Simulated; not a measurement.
# How Ga₂O₃ refracts light

Ga₂O₃ (space group C2/m, No. 12); a = 12.214 Å, b = 3.037 Å, c = 5.798 Å and β = 103.8°. The program computed the response with r²SCAN, from independent transitions between the bands, on a mesh of 10 × 10 × 6 k-points with the bands interpolated in between, with Gaussian lines of 0.17 eV full width. The curves follow from the dielectric function for the field along y.

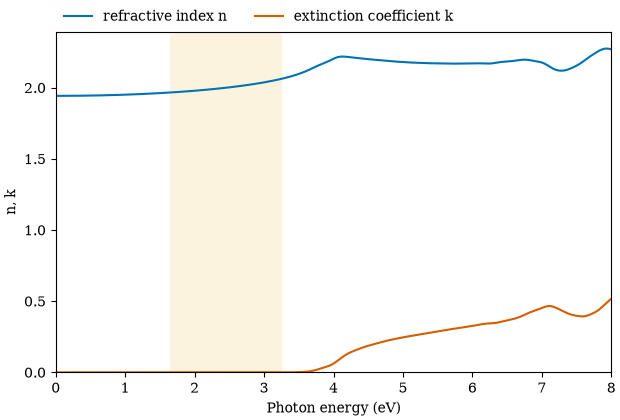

Far below the gap n is 1.94, and at 2 eV it has grown to 1.98. The smallest vertical gap is 3.12 eV. Visible light is shaded.

Excitons are missing, so measured absorption is stronger near its onset. Local fields are left out too. Since r²SCAN tends to underestimate gaps, a measured spectrum probably starts at higher energy, and what the run absorbs below the true gap is an error of the functional.

The run (SCF, optical response and bands, r2SCAN, Ga2O3, 10 atoms, k-mesh 8×8×4, cutoff 500 eV, dense mesh 10×10×6) took 6.5 min on 4 threads of Arm Neoverse V1, shared host.
